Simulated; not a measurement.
# GaIr(100) (Pm-3m bulk, slab 11 Å thick): simulated STM, part 2 of 2

The task: relax GaIr(100) (Pm-3m bulk, slab 11 Å thick) and compute the vacuum tail of its states by energy, as an STM tip samples it.

DFT PBE, scalar-relativistic, plane waves, PAW. Earlier steps stand in the parts before.

### 3 Densities by energy window

The windows are in eV from the zero of bias; a denser mesh resolves them.

The input, input.yaml:

```yaml
crystal:
  lattice:
    - [3.004, 0.0, 0.0]
    - [0.0, 3.004, 0.0]
    - [0.0, 0.0, 27.513999726]
  atoms:
    - { symbol: Ir, position: [0.5, 0.5, 0.3089336369] }
    - { symbol: Ga, position: [0.0, 0.0, 0.3635240189] }
    - { symbol: Ir, position: [0.5, 0.5, 0.4181144114] }
    - { symbol: Ga, position: [0.0, 0.0, 0.4727048038] }
    - { symbol: Ir, position: [0.5, 0.5, 0.5289326412] }
    - { symbol: Ga, position: [0.0, 0.0, 0.5879852656] }
    - { symbol: Ir, position: [0.5, 0.5, 0.6445727894] }
    - { symbol: Ga, position: [0.0, 0.0, 0.7056802539] }
basis:
  ecutwfc: 420.0
  fft_grid_basis: typed
kpoints:
  mp_grid: { grid: [17, 17, 1] }
hamiltonian:
  xc: pbe
scf:
  occupations: { method: gaussian, width: 0.1 }
output:
  forces: true
  eigenvalues: true
  band_densities:
    - { e_range: [-2.0, -1.0] }
    - { e_range: [-1.0, -0.5] }
    - { e_range: [-0.5, -0.25] }
    - { e_range: [-0.25, 0.0] }
    - { e_range: [0.0, 0.25] }
    - { e_range: [0.25, 0.5] }
    - { e_range: [0.5, 1.0] }
    - { e_range: [1.0, 1.5] }
  band_residual_tolerance: 1.0e-05
  write_potential: true
  elf: true
  write_density: true
  volumetric_format: npy
efield:
  axis: 3
  dipole_correction: true
  ramp_width: 0.04
checkpoint:
  read: start.run
  write: ck
  compress: false
  write_wavefunctions: false
  write_every: 100000
```

Launch:

```bash
dft run input.yaml --threads 1 --pin off --max-ram 2211MiB --backend cpu --events-out ev --progress --plain --runs-dir out
```

What it wrote:

```text
Warning: RAYON_NUM_THREADS=1 ignored (pool sized by the plan → 1); use --threads N
Engine: dft, aarch64-unknown-linux-gnu
Pseudopotentials: kind: paw
Pseudopotential: Ir, paw, valence charge 17, recommended cutoff 420 eV (normal), Ir.paw
Pseudopotential: Ga, paw, valence charge 13, recommended cutoff 420 eV (normal), Ga.paw
Functional definition: PBE
  parameter kappa = 0.804
  parameter beta = 0.06672455060314922
  exchange = pbe_x(kappa = kappa, mu = beta*pi^2/3)
  correlation = pbe_c(beta = beta)
Crystal: 8 atoms, lattice volume = 248.287 Å³
Basis set: ecut = 420 eV, 4755 PW (Γ), exchange–correlation on 48×48×384 points (8 copies of the dense FFT grid, shifted against one another)
Bands: 72, of which v1, the nominal top of the filled ones, is band 60 counted from 1 (59 counted from 0)
Symmetry: 8 space group operations
Space group: P4mm (ITA 99), of the structure as read, at distance tolerance 6.3e-5 Å
k-points: 45 of 289
Non-local potential: Ir, projectors of the file, l = 0: 3, l = 1: 2, l = 2: 2, l = 3: 1
Non-local potential: Ga, projectors of the file, l = 0: 2, l = 1: 2, l = 2: 3, l = 3: 1
PAW form: soft (Blöchl's): semilocal exchange-correlation on the pseudo side does not see the compensation charge
PAW one-centre angular grid: Ir, 590 points (default); XC on 64 Gauss nodes
PAW one-centre angular grid: Ga, 590 points (default); XC on 64 Gauss nodes
Initial density: read from a saved state, or passed on in memory by an earlier SCF of this step, an earlier step, the calling program or the single point that the run made first
Stability of the state it starts from, as read at its close in the unpolarized treatment: not read negative (Ritz values of 1 − χ₀K, real part plus size of imaginary part, from 1.2 to 1.4, by its mixing steps under the symmetry group of the SCF that read it)
Initial wavefunctions: pseudopotential atomic-orbital guess
Functional: x = pbe(κ = 0.804, μ = 0.2195149727645171), c = pbe(β = 0.06672455060314922)
iter 1 solved again at ethr=4.74e-5 eV; its pass at ethr=3.10e-3 eV (dr2=5.69e-2 eV) is discarded
SCF iter   1: F=—  HF=-62873.553082 eV  |F-HF|=—  |Δ(HF+E_count)|=         —  Δρ=1.11e-3  dr2=5.87e-2  ethr=4.74e-5  p=0.025 e·Å  D=1.84e-2 V/Å  ΔV_dip=-0.51 eV  dr2_dipole=3.11e-2  V_vac-E_F(+/−)=4.65/5.15 eV  ⟨swp⟩=2.4  Hψ=18809  notcnv=0
efield: sawtooth ramp at fractional position 0.9800 (handed on by an earlier solve), width 0.0400; the density the first Hamiltonian is built on has a dipole p = 0.025 e·Å; the dipole correction subtracts the counter field D = 1.84e-2 V/Å, which shifts the + side's vacuum level by -0.51 eV against the − side's; the planar-averaged density in the ramp window peaks in size at 7.7e-6 e/Å³
preconditioner: auto → LDOS  [metal: Δε(μ)=0.010 eV  Ē_g=12.228 eV  σ=0.100 eV  W_gap=0.06  n_scr=64 (ndim 8)  ℏωp=22.1 eV  f_vac=0.488  D(μ)=5.18/eV (n_scr^D=16)  β→1.0]
SCF iter   2: F=—  HF=-62873.551989 eV  |F-HF|=—  |Δ(HF+E_count)|=   1.09e-3  Δρ=4.87e-4  dr2=1.06e-3  ethr=4.74e-5  p=0.025 e·Å  D=1.81e-2 V/Å  ΔV_dip=-0.50 eV  dr2_dipole=2.57e-4  V_vac-E_F(+/−)=4.66/5.16 eV  ⟨swp⟩=1.7  Hψ=3339  notcnv=0
SCF iter   3: F=—  HF=-62873.552204 eV  |F-HF|=—  |Δ(HF+E_count)|=   2.14e-4  Δρ=1.86e-4  dr2=2.93e-4  ethr=8.84e-7  p=0.025 e·Å  D=1.83e-2 V/Å  ΔV_dip=-0.50 eV  dr2_dipole=1.53e-5  V_vac-E_F(+/−)=4.66/5.16 eV  ⟨swp⟩=2.4  Hψ=5771  notcnv=0  defer=2
SCF iter   4: F=—  HF=-62873.552191 eV  |F-HF|=—  |Δ(HF+E_count)|=   1.25e-5  Δρ=7.64e-5  dr2=9.24e-5  ethr=2.44e-7  p=0.025 e·Å  D=1.84e-2 V/Å  ΔV_dip=-0.51 eV  dr2_dipole=1.27e-6  V_vac-E_F(+/−)=4.66/5.17 eV  ⟨swp⟩=2.1  Hψ=4170  notcnv=0  defer=2
SCF iter   5: F=—  HF=-62873.552462 eV  |F-HF|=—  |Δ(HF+E_count)|=   2.71e-4  Δρ=2.78e-5  dr2=7.22e-6  ethr=7.70e-8  p=0.025 e·Å  D=1.84e-2 V/Å  ΔV_dip=-0.51 eV  dr2_dipole=1.03e-6  V_vac-E_F(+/−)=4.66/5.17 eV  ⟨swp⟩=2.4  Hψ=4999  notcnv=0  defer=2
SCF iter   6: F=—  HF=-62873.552463 eV  |F-HF|=—  |Δ(HF+E_count)|=   9.88e-7  Δρ=8.86e-6  dr2=8.62e-7  ethr=6.01e-9  p=0.025 e·Å  D=1.85e-2 V/Å  ΔV_dip=-0.51 eV  dr2_dipole=2.98e-8  V_vac-E_F(+/−)=4.66/5.17 eV  ⟨swp⟩=2.1  Hψ=4613  notcnv=0  defer=2
SCF iter   7: F=-62873.552463 eV  HF=-62873.552463 eV  |F-HF|=6.28e-8  |Δ(HF+E_count)|=   2.06e-7  Δρ=2.71e-6  dr2=4.40e-8  ethr=8.33e-11  p=0.025 e·Å  D=1.85e-2 V/Å  ΔV_dip=-0.51 eV  dr2_dipole=1.62e-10  V_vac-E_F(+/−)=4.66/5.17 eV  ⟨swp⟩=21.3  Hψ=32937  notcnv=0
SCF 1 converged in 7 iterations: F = -62873.552463 eV  dr2 = 4.40e-8
NSCF: frozen V_eff on 9 k-points
efield: sawtooth ramp at fractional position 0.9800 (kept from the solve that this one continues, or follows in the run), width 0.0400; the density the first Hamiltonian is built on has a dipole p = 0.025 e·Å; the dipole correction subtracts the counter field D = 1.85e-2 V/Å, which shifts the + side's vacuum level by -0.51 eV against the − side's; the planar-averaged density in the ramp window peaks in size at 7.7e-6 e/Å³
WARN: The output density's exchange-correlation potential varies sharply where the density is thin. Do not read a vacuum level from v_tot or v_xc, or from such a field of the output density. On a cell that repeats whose density bears no net charge and no dipole along the vacuum's axis use v_es (v_loc + v_h of the components); under efield.dipole_correction with no amplitude use v_es + v_field, which holds any external_charges[].barrier, or the levels of the report's work_function block, which leave it out; under a non-zero efield.amplitude the vacuum is tilted and has no level; on a cell that repeats and bears such a dipole with no correction it is tilted too, and efield.dipole_correction with no amplitude gives each side of its ramp a level where efield: is served; in a cell that repeats whose density bears a net charge (total_charge, or a fill off its count) it is curved and has none; of a slab under crystal.periodic whose density bears no net charge use v_es, which has a level on each side, short of where the two are joined; of another it falls or rises all the way out and has none; of a slab beside external_charges read slab_vacuum_level instead, which it has where they leave it neutral. The grid or the basis barely resolves most such structure, and the values can differ between equally converged runs; as a rule a tighter scf.convergence.dr2_threshold does not remove it. Where the density itself ripples (under the LDA too) a higher basis.ecutwfc lessens it. The files hold the spikes' plane waves up to the density's cutoff. Files: v_tot_of_output_density and the like, and their columns of v_z.tsv (output.write_potential); v_xc_of_output_density and the like, and their columns of v_comp_z.tsv (output.write_potential_components). Measured: with its Gaussian average of σ = 0.25 Å subtracted twice, the exchange-correlation potential is over 0.1 eV at 32 of the grid points where the equally averaged density (valence and model cores) is under 1e-3 e/Å³, and 0.131 eV at the most among them, at an averaged density of 1.1e-8 e/Å³. The input density's (outcome.potential() and, of a run that writes arrays, v_tot and v_xc) is over 0.1 eV, so measured, at 581 points of its own thin density, 0.206 eV at the most. See output.write_potential in the manual, Limitations
SCF converged after 7 iterations
Free energy (F): -62873.552463 eV
Harris-Foulkes:  -62873.552463 eV  (|F-HF|=6.28e-8)
Internal energy: -62873.526225 eV  (E = F + TS)
E sigma→0 (E₀):  -62873.539344 eV
Entropy (-TS):   -0.026238 eV (-3.280 meV/atom)
Fermi energy:    6.288471 eV
Dipole field:    D = 0.018520 V/Å  (p = 0.025412 e·Å, saw-weighted, corrected)
Work function:   Φ+ = 4.6618 eV   Φ− = 5.1714 eV
Levels:          The Fermi level and band energies are counted from a zero that moves with the ramp; work functions are not
--- Per-component energies (eV) ---
  E_band       = -1927.071118
  E_kinetic    = 2965.064896
  E_local      = -211132.633215  (includes V_loc(G=0)·N_el)
  E_nonlocal   = 1997.577340
  E_hartree    = 104129.922446
  E_xc         = -1347.561692
  E_vxc        = -1431.617167  (∫ρ·V_xc dr)
  E_paw        = -44856.985433  (= ΣΔE_a)
  E_vpaw       = -2585.385204  (= ΣTr[D̂ρ^β])
  E_aug_tail   = -0.000237  (compensation charges beyond the density's cutoff)
  E_efield     = 0.000235  (sawtooth field / dipole correction)
  E_vefield    = 0.001472  (∫n·V_field dr)
  E_ewald      = 85371.089435
  E_smearing   = -0.026238  (= −TS)
  E_closure    = -0.000000  (closes the sum)
  Σ components = -62873.552463   (vs F -62873.552463, Δ=0.00e0)
--- Forces (eV/Å), atoms counted from 1 ---
  atom   1  Ir     0.00000000     0.00000000     1.04172372
  atom   2  Ga    -0.00000000     0.00000000    -1.97888878
  atom   3  Ir     0.00000000     0.00000000     0.42231179
  atom   4  Ga     0.00000000     0.00000000     0.51380917
  atom   5  Ir     0.00000000     0.00000000    -0.01824616
  atom   6  Ga     0.00000000     0.00000000     0.07057051
  atom   7  Ir    -0.00000000     0.00000000    -0.05043492
  atom   8  Ga    -0.00000000     0.00000000    -0.00084038
  max |Σ_I F_I| component: 4.94e-6 eV/Å
--- Band table (eV; the first three rows and the last of 45) ---
  k-point 0: bands = ["-85.9321", "-85.8009", "-85.6264", "-84.8933", "-42.8930", "-42.8175", "-42.8175", "-42.7363", "-42.6668", "-42.6668", "-42.5288", "-42.5288", "-42.4712", "-41.8075", "-41.7380", "-41.7380", "-9.0570", "-8.9750", "-8.8635", "-8.8482", "-8.8482", "-8.8095", "-8.7563", "-8.6560", "-8.6560", "-8.6174", "-8.6138", "-8.5502", "-8.4841", "-8.4604", "-8.3886", "-8.3886", "-8.3676", "-8.3590", "-8.3590", "-8.3094", "-5.8172", "-4.8468", "-3.5473", "-2.0878", "-0.5903", "0.9789", "1.4697", "1.7293", "1.7442", "1.9192", "2.2392", "2.9606", "3.3770", "3.3770", "4.0936", "4.0936", "4.8017", "4.8017", "5.1351", "5.3948", "5.5586", "5.6473", "5.6937", "5.6937", "5.8439", "6.5195", "6.7484", "7.9232", "9.6087", "10.6816", "11.3353", "11.3353", "11.3821", "12.0878", "12.6891", "12.6891"]
  k-point 1: bands = ["-85.9319", "-85.8008", "-85.6262", "-84.8932", "-42.8925", "-42.8226", "-42.8170", "-42.7359", "-42.6719", "-42.6664", "-42.5338", "-42.5284", "-42.4707", "-41.8071", "-41.7428", "-41.7376", "-9.0513", "-8.9711", "-8.8582", "-8.8536", "-8.8488", "-8.8128", "-8.7526", "-8.6609", "-8.6562", "-8.6206", "-8.6081", "-8.5455", "-8.4803", "-8.4574", "-8.3937", "-8.3890", "-8.3709", "-8.3627", "-8.3588", "-8.3119", "-5.7476", "-4.7793", "-3.4872", "-2.0473", "-0.5369", "1.0101", "1.4958", "1.7496", "1.7812", "1.9570", "2.2573", "2.9866", "3.3633", "3.4029", "3.9891", "4.1092", "4.6596", "4.7924", "5.0673", "5.3238", "5.4884", "5.4910", "5.7103", "5.7940", "5.8937", "6.4609", "6.8388", "8.0777", "9.7447", "10.7254", "10.8997", "11.4520", "11.4914", "12.0902", "12.2376", "12.8111"]
  k-point 2: bands = ["-85.9314", "-85.8003", "-85.6257", "-84.8927", "-42.8909", "-42.8374", "-42.8158", "-42.7345", "-42.6864", "-42.6652", "-42.5482", "-42.5272", "-42.4693", "-41.8058", "-41.7567", "-41.7365", "-9.0367", "-8.9584", "-8.8692", "-8.8504", "-8.8439", "-8.8223", "-8.7410", "-8.6746", "-8.6565", "-8.6295", "-8.5932", "-8.5331", "-8.4681", "-8.4476", "-8.4082", "-8.3901", "-8.3803", "-8.3731", "-8.3584", "-8.3192", "-5.5406", "-4.5796", "-3.3120", "-1.9333", "-0.3760", "1.0929", "1.5637", "1.7923", "1.8875", "2.0719", "2.3018", "3.0584", "3.3435", "3.4776", "3.7447", "4.1514", "4.3267", "4.7004", "4.9519", "5.1368", "5.1958", "5.3084", "5.7423", "5.9412", "6.0068", "6.3012", "7.0813", "8.4702", "9.8888", "10.1137", "10.8887", "11.1260", "11.6406", "11.9277", "12.3501", "12.5800"]
  k-point 44: bands = ["-85.9216", "-85.7906", "-85.6161", "-84.8833", "-42.9510", "-42.9510", "-42.8633", "-42.7981", "-42.7981", "-42.7085", "-42.6596", "-42.6595", "-42.4431", "-41.8651", "-41.8651", "-41.7816", "-9.0407", "-8.9548", "-8.9541", "-8.8386", "-8.8336", "-8.7615", "-8.7612", "-8.6751", "-8.6106", "-8.5922", "-8.4974", "-8.4953", "-8.4950", "-8.4949", "-8.4464", "-8.4463", "-8.3305", "-8.3232", "-8.2295", "-8.2232", "-1.5309", "-0.8121", "-0.1128", "0.2840", "0.3372", "1.1011", "1.1834", "1.4434", "1.9545", "2.1515", "2.4441", "3.4396", "3.5703", "3.6454", "4.8877", "4.9911", "5.0032", "5.3010", "6.1349", "6.2356", "6.3394", "6.5221", "6.5625", "6.6970", "6.9714", "7.5562", "8.0564", "8.1559", "8.5259", "9.5231", "9.6796", "9.9363", "10.2531", "10.4407", "10.6597", "10.8477"]
--- Band densities, each state counted as filled ---
  window                                       electrons  max residual (eV)  cut levels
  e_range: [-2, -1]                             8.878893             3.5e-9           0
  e_range: [-1, -0.5]                           2.581315             3.5e-9           0
  e_range: [-0.5, -0.25]                        1.252595             3.5e-9           0
  e_range: [-0.25, 0]                           1.301038             4.9e-9           0
  e_range: [0, 0.25]                            1.307958             4.4e-6           0
  e_range: [0.25, 0.5]                          0.892734             3.2e-6           0
  e_range: [0.5, 1]                             2.020761             3.4e-6           0
  e_range: [1, 1.5]                             2.269896             3.9e-6           0
```

Run time: 2.6 min. Hardware: 1 thread of Arm Neoverse V1, shared host; peak memory 0.8 GiB.

From the log: work function 4.66 eV (top face), 5.17 eV (bottom face); dipole along +c 0.025 e·Å per cell.

band_densities.tsv:

```
# window	n_electrons	max_residual_ev	n_cut_levels
# fermi_ev = 6.288471
# range_zeros_ev = 6.288471
# range_zeros_ev: from where a range's energies are measured, in spin up and in spin down where the run solves two channels
e_range_-2_-1	8.878893	3.509e-9	0
e_range_-1_-0.5	2.581315	3.514e-9	0
e_range_-0.5_-0.25	1.252595	3.469e-9	0
e_range_-0.25_0	1.301038	4.889e-9	0
e_range_0_0.25	1.307958	4.429e-6	0
e_range_0.25_0.5	0.892734	3.193e-6	0
e_range_0.5_1	2.020761	3.370e-6	0
e_range_1_1.5	2.269896	3.891e-6	0
```

### 4 Simulated images

The STM signal is simulated in the Tersoff–Hamann approximation, with heights counted from the topmost nucleus.

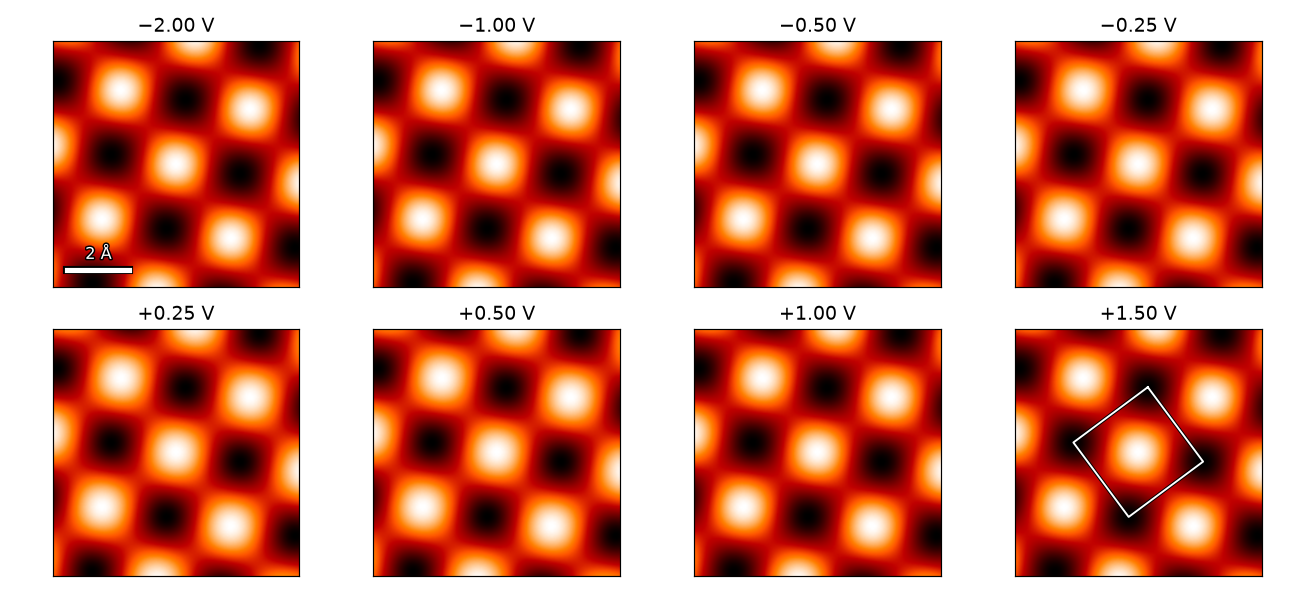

Constant-current images of GaIr(100) (Pm-3m bulk, slab 11 Å thick) at 8 sample biases, each on its own colour scale; the last shows the surface cell.

**How do the images change with bias?**

| bias | set point (e/Å³) | corrugation | brightest over |
| --- | --- | --- | --- |
| −2.00 V | 7.0 × 10⁻⁵ | 14 pm | top Ga atoms |
| −1.00 V | 6.4 × 10⁻⁵ | 14 pm | top Ga atoms |
| −0.50 V | 6.2 × 10⁻⁵ | 13 pm | top Ga atoms |
| −0.25 V | 4.0 × 10⁻⁵ | 18 pm | top Ga atoms |
| +0.25 V | 2.2 × 10⁻⁵ | 25 pm | top Ga atoms |
| +0.50 V | 3.0 × 10⁻⁵ | 26 pm | top Ga atoms |
| +1.00 V | 5.7 × 10⁻⁵ | 19 pm | top Ga atoms |
| +1.50 V | 8.9 × 10⁻⁵ | 16 pm | top Ga atoms |

The slab has states at the Fermi level, though not all of them need reach the top face. Its work function (top face) is 4.66 eV.

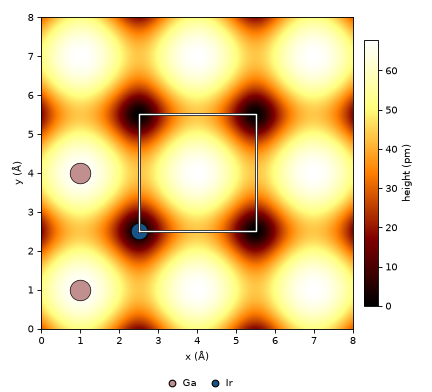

Constant-current image at a set point of 1.2 × 10⁻³ e/Å³, bias −0.25 V (filled states); exposed atoms are drawn over one corner and one cell is outlined.

The brightest spots lie over the top Ga atoms; the darkest points are over the Ir atoms about 1.7 Å below the slab's top atoms. The corrugation is 68 pm at a mean tip height of 2.5 Å.

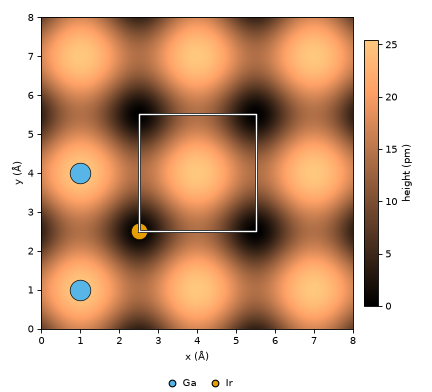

Constant-current image at a set point of 2.2 × 10⁻⁵ e/Å³, bias +0.25 V (empty states); exposed atoms are drawn over one corner and one cell is outlined.

The brightest spots lie over the top Ga atoms; the darkest points are over the Ir atoms about 1.7 Å below the slab's top atoms. The corrugation is 25 pm at a mean tip height of 4.0 Å.

### 5 More from the same densities

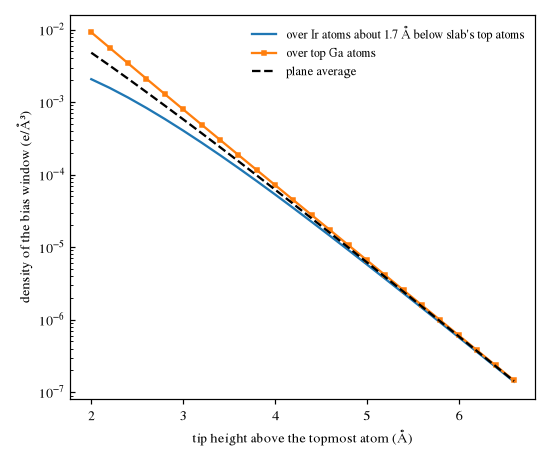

Approach curves over GaIr(100) (Pm-3m bulk, slab 11 Å thick) at a sample bias of −0.50 V.

**How fast does the current decay, and what apparent barrier height does that imply?**

Near 4 Å the plane average falls as exp(−2.28 z/Å), a factor of 9.8 per ångström, which gives an apparent barrier of 4.9 eV (0.952 eV Å² times the slope squared). The vacuum level lies 4.66 eV above zero bias. The two are close, as expected where zone-centre states near the Fermi level carry the current.

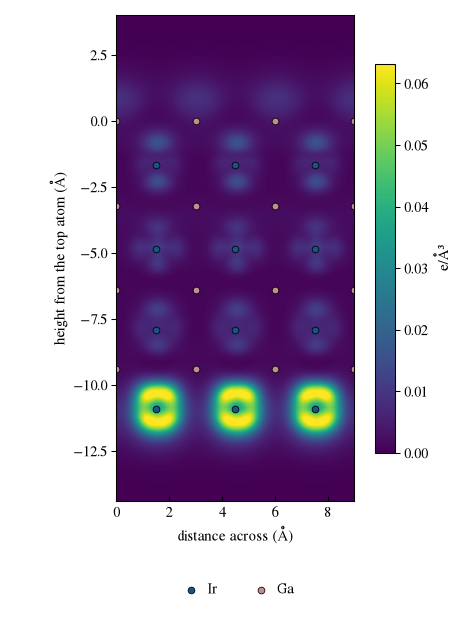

Density of all states between −0.50 and −0.25 eV from the Fermi level in GaIr(100) (Pm-3m bulk, slab 11 Å thick): side view, averaged along the second cell vector.

The density is that of the smooth PAW orbitals, smoothed near the nuclei.

**Where in the slab do these states sit?**

The window holds 1.3 states per cell. Shares by plane, top to bottom: Ga 8 %, Ir 7 %, Ga 3 %, Ir 7 %, Ga 2 %, Ir 7 %, Ga 7 %, Ir 59 %. These are states of the bottom face.

### 6 What came out

The summary covers parts 1 to 2.

```
                            quantity         value
             work function, top face       4.66 eV
         gap of the slab on its mesh  none (metal)
corrugation at −0.25 V, tip 2.5 Å up         68 pm
corrugation at +0.25 V, tip 4.0 Å up         25 pm
```

At −0.25 V the brightest spots lie over the top Ga atoms; the darkest points are over the Ir atoms about 1.7 Å below the slab's top atoms. At +0.25 V the brightest spots lie over the top Ga atoms; the darkest points are over the Ir atoms about 1.7 Å below the slab's top atoms. A real tip's own states and forces would change the contrast.
